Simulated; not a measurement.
# How the lattice of Sn takes up heat

Sn (space group Fd3̄m, No. 227); a = 6.654 Å. The phonons behind the curve were computed with PBE by density-functional perturbation theory on 4 × 4 × 4 wavevectors (a plane-wave cutoff of 420 eV and 16 × 16 × 16 k-points), at the computed lattice constants.

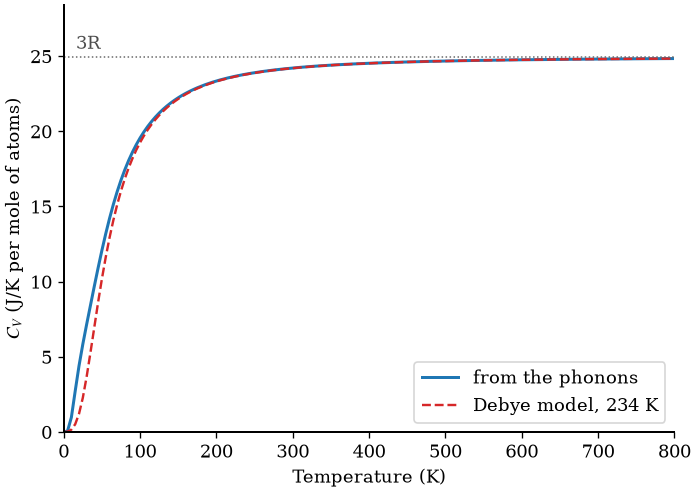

At 300 K the heat capacity is 24.2 J/K per mole of atoms, 97 % of the classical 3R = 24.9. Half of 3R is reached at 52 K and 90 % at 157 K. The highest phonon frequency is 176 cm⁻¹, which corresponds to 253 K: far below that temperature the stiffest modes are hardly excited. The dashed line is a Debye model with 234 K, taken from the second moment of the spectrum. It departs most near 25 K, where it is 3.6 J/K lower than the sum over the computed modes. All of this is harmonic, at constant volume.

Cost of the run (DFPT phonons, PBE, Sn, 2 atoms, k-mesh 16×16×16, cutoff 420 eV, q-mesh 4×4×4): 13 min of wall time on 4 threads of Arm Neoverse V1, shared host.
